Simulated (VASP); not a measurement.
Run report: ZrB2, geometry relaxation (part 1 of 3)

- system: ZrB2 (P6/mmm, 3 atoms in the cell)
- method: Kohn-Sham DFT of a periodic cell, PBE, VASP PAW PBE potentials, recommended, no spin polarisation (VASP 6.6.1)

The structure derives from an entry of the Crystallography Open Database.

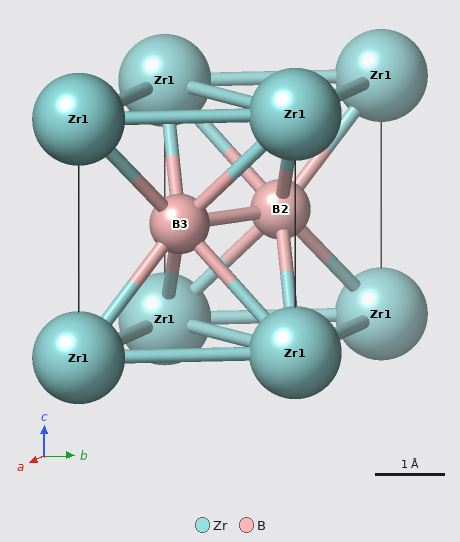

**Figure 1.** The input geometry (ball-and-stick view of the cell of the calculation, seen slightly off an axis; atoms are numbered from 1 in the order of the input). An atom can appear more than once, as a periodic image. Near neighbours in the periodic cell (some may lie outside the picture): Zr has 12 B at 2.54 Å and 6 Zr at 3.17 Å; B has 3 B at 1.83 Å and 6 Zr at 2.54 Å.

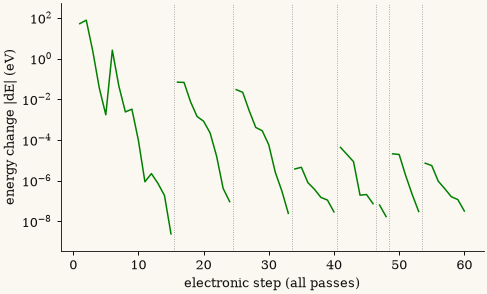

**Figure 2.** Convergence of the self-consistent field: energy change |dE| against the electronic step. Each stretch between dotted lines is the SCF of one geometry step of a relaxation. The 8 ionic steps take 2 to 15 electronic steps each. The density is held fixed in the first few steps, and dE rises again when its update begins.

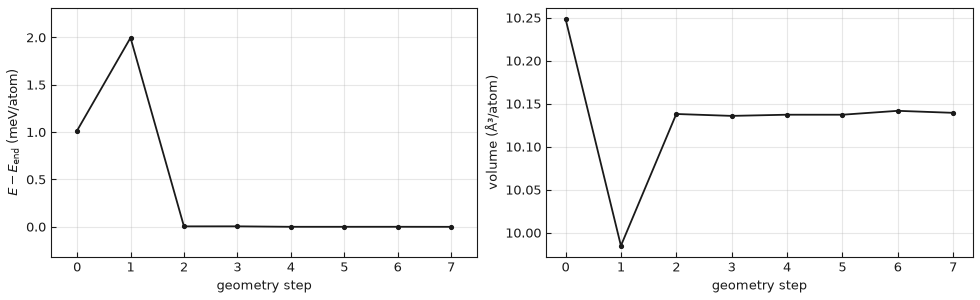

**Figure 3.** Progress of the relaxation, step by step (steps are counted from 0). Over 7 geometry steps the energy falls by 1.0 meV per atom. All forces vanish by symmetry, so only the cell relaxes. The atoms keep their places relative to the cell (all moves are under 0.005 Å). 

The input and output of the run follow.

INCAR:
```
SYSTEM = ZrB2
  PREC = Accurate
  ENCUT = 250
  EDIFF = 1E-7
  ISMEAR = 0
  SIGMA = 0.1
  LREAL = .FALSE.
  LASPH = .TRUE.
  NELM = 60
  ALGO = Normal
  ISIF = 3
  LWAVE = .FALSE.
  LCHARG = .FALSE.
  GGA = PE
  IBRION = 2
  NSW = 80
  EDIFFG = -0.002
```

KPOINTS:
```
regular mesh
0
G
  15 15 12
  0 0 0
```

POSCAR:
```
ZrB2
1.0
    3.1700000000      0.0000000000      0.0000000000
   -1.5850000000      2.7453005300      0.0000000000
    0.0000000000      0.0000000000      3.5330000000
Zr B
1 2
Direct
    0.0000000000      0.0000000000      0.0000000000
    0.3333333300      0.6666666700      0.5000000000
    0.6666666700      0.3333333300      0.5000000000
```

Run as:
```bash
cat potpaw_PBE.64/Zr_sv/POTCAR potpaw_PBE.64/B/POTCAR > POTCAR
mpirun -np 1 vasp_std > vasp.out
```

OSZICAR:
```
N       E                     dE             d eps       ncg     rms          rms(c)
DAV:   1     0.520196409185E+02    0.52020E+02   -0.64778E+03  5063   0.799E+02
DAV:   2    -0.251067924028E+02   -0.77126E+02   -0.74748E+02  5985   0.234E+02
DAV:   3    -0.274489300373E+02   -0.23421E+01   -0.23222E+01  7506   0.351E+01
DAV:   4    -0.274846649759E+02   -0.35735E-01   -0.35728E-01  5901   0.457E+00
DAV:   5    -0.274863904259E+02   -0.17255E-02   -0.17254E-02  7979   0.625E-01    0.208E+01
DAV:   6    -0.249070003074E+02    0.25794E+01   -0.74715E+00  5954   0.190E+01    0.856E+00
DAV:   7    -0.248620397557E+02    0.44961E-01   -0.82200E-01  7429   0.569E+00    0.302E+00
DAV:   8    -0.248596560659E+02    0.23837E-02   -0.89838E-02  5940   0.261E+00    0.695E-01
DAV:   9    -0.248563953794E+02    0.32607E-02   -0.17475E-02  6129   0.102E+00    0.136E-01
DAV:  10    -0.248562996794E+02    0.95700E-04   -0.77985E-04  5995   0.242E-01    0.319E-02
DAV:  11    -0.248562987994E+02    0.87999E-06   -0.23696E-05  7181   0.427E-02    0.819E-03
DAV:  12    -0.248562965888E+02    0.22106E-05   -0.11336E-06  7247   0.838E-03    0.272E-03
DAV:  13    -0.248562958596E+02    0.72920E-06   -0.16131E-07  4054   0.395E-03    0.953E-04
DAV:  14    -0.248562960461E+02   -0.18646E-06   -0.26802E-08  3097   0.134E-03    0.301E-04
DAV:  15    -0.248562960485E+02   -0.24045E-08   -0.59344E-09  2912   0.503E-04
   1 F= -.24856296E+02 E0= -.24855746E+02  d E =-.248563E+02
       N       E                     dE             d eps       ncg     rms          rms(c)
DAV:   1    -0.249255879439E+02   -0.69292E-01   -0.23340E+00  5174   0.167E+01    0.333E+00
DAV:   2    -0.248583650031E+02    0.67223E-01   -0.17628E-01  5217   0.474E+00    0.912E-01
DAV:   3    -0.248508603120E+02    0.75047E-02   -0.62196E-02  7505   0.203E+00    0.422E-01
DAV:   4    -0.248522839782E+02   -0.14237E-02   -0.25712E-03  6344   0.367E-01    0.146E-01
DAV:   5    -0.248531180690E+02   -0.83409E-03   -0.21617E-03  7381   0.309E-01    0.149E-01
DAV:   6    -0.248533385050E+02   -0.22044E-03   -0.16252E-04  7801   0.669E-02    0.524E-02
DAV:   7    -0.248533542501E+02   -0.15745E-04   -0.23786E-05  6486   0.470E-02    0.663E-03
DAV:   8    -0.248533546640E+02   -0.41388E-06   -0.49798E-07  5734   0.650E-03    0.168E-03
DAV:   9    -0.248533545713E+02    0.92694E-07   -0.22604E-08  3075   0.151E-03
   2 F= -.24853355E+02 E0= -.24852819E+02  d E =0.294148E-02
       N       E                     dE             d eps       ncg     rms          rms(c)
DAV:   1    -0.248831887680E+02   -0.29834E-01   -0.78427E-01  5139   0.977E+00    0.192E+00
DAV:   2    -0.248613033925E+02    0.21885E-01   -0.66786E-02  5169   0.289E+00    0.531E-01
DAV:   3    -0.248585758863E+02    0.27275E-02   -0.18844E-02  7427   0.112E+00    0.221E-01
DAV:   4    -0.248589887738E+02   -0.41289E-03   -0.79386E-04  6571   0.188E-01    0.891E-02
DAV:   5    -0.248592711363E+02   -0.28236E-03   -0.68244E-04  7372   0.165E-01    0.774E-02
DAV:   6    -0.248593286802E+02   -0.57544E-04   -0.46895E-05  7892   0.350E-02    0.267E-02
DAV:   7    -0.248593312463E+02   -0.25661E-05   -0.63235E-06  6798   0.239E-02    0.391E-03
DAV:   8    -0.248593309310E+02    0.31528E-06   -0.12140E-07  3883   0.324E-03    0.899E-04
DAV:   9    -0.248593309555E+02   -0.24509E-07   -0.95684E-09  2707   0.944E-04
   3 F= -.24859331E+02 E0= -.24858788E+02  d E =-.303491E-02
       N       E                     dE             d eps       ncg     rms          rms(c)
DAV:   1    -0.248593346688E+02   -0.37378E-05   -0.16099E-04  5124   0.139E-01    0.273E-02
DAV:   2    -0.248593301324E+02    0.45364E-05   -0.13094E-05  5164   0.407E-02    0.752E-03
DAV:   3    -0.248593293344E+02    0.79804E-06   -0.39779E-06  7515   0.162E-02    0.327E-03
DAV:   4    -0.248593297113E+02   -0.37694E-06   -0.14888E-07  3900   0.280E-03    0.131E-03
DAV:   5    -0.248593298612E+02   -0.14983E-06   -0.17061E-07  3957   0.256E-03    0.106E-03
DAV:   6    -0.248593299719E+02   -0.11071E-06   -0.15936E-08  2522   0.807E-04    0.407E-04
DAV:   7    -0.248593300010E+02   -0.29127E-07   -0.10878E-08  2492   0.650E-04
   4 F= -.24859330E+02 E0= -.24858787E+02  d E =-.303395E-02
       N       E                     dE             d eps       ncg     rms          rms(c)
DAV:   1    -0.248593731329E+02   -0.43161E-04   -0.21553E-03  5249   0.457E-01    0.403E-02
DAV:   2    -0.248593537969E+02    0.19336E-04   -0.47070E-05  5597   0.599E-02    0.197E-02
DAV:   3    -0.248593452421E+02    0.85547E-05   -0.20276E-05  5943   0.400E-02    0.315E-03
DAV:   4    -0.248593450492E+02    0.19294E-06   -0.74674E-07  6275   0.653E-03    0.160E-03
DAV:   5    -0.248593448423E+02    0.20687E-06   -0.25447E-08  2927   0.148E-03    0.790E-04
DAV:   6    -0.248593447693E+02    0.73041E-07   -0.85760E-09  2567   0.803E-04
   5 F= -.24859345E+02 E0= -.24858802E+02  d E =-.147683E-04
       N       E                     dE             d eps       ncg     rms          rms(c)
DAV:   1    -0.248593447795E+02    0.62811E-07   -0.23782E-07  4774   0.476E-03    0.429E-04
DAV:   2    -0.248593447624E+02    0.17062E-07   -0.54048E-09  2512   0.665E-04
   6 F= -.24859345E+02 E0= -.24858801E+02  d E =-.147614E-04
       N       E                     dE             d eps       ncg     rms          rms(c)
DAV:   1    -0.248593655621E+02   -0.20783E-04   -0.68138E-04  5134   0.286E-01    0.564E-02
DAV:   2    -0.248593462741E+02    0.19288E-04   -0.55703E-05  5169   0.838E-02    0.155E-02
DAV:   3    -0.248593444939E+02    0.17802E-05   -0.16806E-05  7501   0.334E-02    0.669E-03
DAV:   4    -0.248593442837E+02    0.21024E-06   -0.71267E-07  6521   0.571E-03    0.258E-03
DAV:   5    -0.248593443140E+02   -0.30276E-07   -0.59180E-07  6786   0.497E-03
   7 F= -.24859344E+02 E0= -.24858801E+02  d E =0.448475E-06
       N       E                     dE             d eps       ncg     rms          rms(c)
DAV:   1    -0.248593514573E+02   -0.71736E-05   -0.18292E-04  5220   0.148E-01    0.298E-02
DAV:   2    -0.248593459545E+02    0.55028E-05   -0.15172E-05  5264   0.435E-02    0.832E-03
DAV:   3    -0.248593450151E+02    0.93940E-06   -0.44985E-06  7531   0.174E-02    0.338E-03
DAV:   4    -0.248593454167E+02   -0.40162E-06   -0.17669E-07  4325   0.295E-03    0.131E-03
DAV:   5    -0.248593455786E+02   -0.16189E-06   -0.17596E-07  3874   0.264E-03    0.110E-03
DAV:   6    -0.248593456961E+02   -0.11754E-06   -0.16342E-08  2467   0.811E-04    0.408E-04
DAV:   7    -0.248593457281E+02   -0.31930E-07   -0.11149E-08  2457   0.663E-04
   8 F= -.24859346E+02 E0= -.24858802E+02  d E =-.965626E-06
```

Parts of OUTCAR:
```
SYSTEM = ZrB2
   PREC = Accurate
   ENCUT = 250
   EDIFF = 1E-7
   ISMEAR = 0
   LREAL = .FALSE.
   LASPH = .TRUE.
   NELM = 60
   ISIF = 3
   GGA = PE
   IBRION = 2
   NSW = 80
   EDIFFG = -0.002

 ion  position               nearest neighbor table
   1  0.000  0.000  0.000-   2 2.54   3 2.54   2 2.54   3 2.54   3 2.54   3 2.54   2 2.54   2 2.54
                             3 2.54   3 2.54   2 2.54   2 2.54
   2  0.333  0.667  0.500-   3 1.83   3 1.83   3 1.83   1 2.54   1 2.54   1 2.54   1 2.54   1 2.54
                             1 2.54
   3  0.667  0.333  0.500-   2 1.83   2 1.83   2 1.83   1 2.54   1 2.54   1 2.54   1 2.54   1 2.54
                             1 2.54

  LATTYP: Found a hexagonal cell.
 ALAT       =     3.1700000000
 C/A-ratio  =     1.1145110410

  Lattice vectors:

 A1 = (   3.1700000000,   0.0000000000,   0.0000000000)
 A2 = (  -1.5850000000,   2.7453005300,   0.0000000000)
 A3 = (   0.0000000000,   0.0000000000,   3.5330000000)

Analysis of symmetry for initial positions (statically):
=====================================================================
 Subroutine PRICEL returns:
 Original cell was already a primitive cell.

 Routine SETGRP: Setting up the symmetry group for a
 hexagonal supercell.

 Subroutine GETGRP returns: Found 24 space group operations
 (whereof 24 operations were pure point group operations)
 out of a pool of 24 trial point group operations.

The static configuration has the point symmetry D_6h.

Analysis of symmetry for dynamics (positions and initial velocities):
=====================================================================
 Subroutine PRICEL returns:
 Original cell was already a primitive cell.

 Routine SETGRP: Setting up the symmetry group for a
 hexagonal supercell.

 Subroutine GETGRP returns: Found 24 space group operations
 (whereof 24 operations were pure point group operations)
 out of a pool of 24 trial point group operations.

The dynamic configuration has the point symmetry D_6h.

 Subroutine INISYM returns: Found 24 space group operations
 (whereof 24 operations are pure point group operations),
 and found     1 'primitive' translations

----------------------------------------------------------------------------------------

                                     Primitive cell

  volume of cell :      30.7463

  direct lattice vectors                    reciprocal lattice vectors
     3.170000000  0.000000000  0.000000000     0.315457413  0.182129422  0.000000000
    -1.585000000  2.745300530  0.000000000     0.000000000  0.364258845  0.000000000
     0.000000000  0.000000000  3.533000000     0.000000000  0.000000000  0.283045570

  length of vectors
     3.170000000  3.170000000  3.533000000     0.364258845  0.364258845  0.283045570

  position of ions in fractional coordinates (direct lattice)
     0.000000000  0.000000000  0.000000000
     0.333333330  0.666666670  0.500000000
     0.666666670  0.333333330  0.500000000

  ion indices of the primitive-cell ions
   primitive index   ion index
                 1           1
                 2           2
                 3           3

----------------------------------------------------------------------------------------

 KPOINTS: regular mesh

Automatic generation of k-mesh.
 Grid dimensions read from file:
 generate k-points for:   15   15   12

 Generating k-lattice:

  Cartesian coordinates                     Fractional coordinates (reciprocal lattice)
     0.021030494  0.012141961  0.000000000     0.066666667  0.000000000  0.000000000
     0.000000000  0.024283923  0.000000000     0.000000000  0.066666667  0.000000000
     0.000000000  0.000000000  0.023587131     0.000000000  0.000000000  0.083333333

  Length of vectors
     0.024283923  0.024283923  0.023587131

  Shift w.r.t. Gamma in fractional coordinates (k-lattice)
     0.000000000  0.000000000  0.000000000

 Subroutine IBZKPT returns following result:
 ===========================================

 Found    189 irreducible k-points:

 Following reciprocal coordinates:
            Coordinates               Weight
  0.000000  0.000000  0.000000      1.000000
  0.066667  0.000000  0.000000      6.000000
  0.133333  0.000000  0.000000      6.000000
  0.200000 -0.000000  0.000000      6.000000
  0.266667  0.000000  0.000000      6.000000
  0.333333 -0.000000  0.000000      6.000000
  0.400000  0.000000  0.000000      6.000000
  0.466667  0.000000  0.000000      6.000000
  0.066667  0.066667  0.000000      6.000000
  0.133333  0.066667  0.000000     12.000000
  0.200000  0.066667  0.000000     12.000000
  0.266667  0.066667  0.000000     12.000000
  0.333333  0.066667  0.000000     12.000000
  0.400000  0.066667  0.000000     12.000000
  0.466667  0.066667  0.000000      6.000000
  0.133333  0.133333  0.000000      6.000000
  0.200000  0.133333  0.000000     12.000000
  0.266667  0.133333  0.000000     12.000000
  0.333333  0.133333  0.000000     12.000000
  0.400000  0.133333  0.000000     12.000000
  0.200000  0.200000  0.000000      6.000000
  0.266667  0.200000  0.000000     12.000000
  0.333333  0.200000  0.000000     12.000000
  0.400000  0.200000  0.000000      6.000000
 [... further k-points ...]
```

Timing: the PBE cell relaxation behind this (3 atoms in its input) needed 73 s on one MPI rank of AMD EPYC 7R13 (Zen 3). The host was shared, so the time is rough.
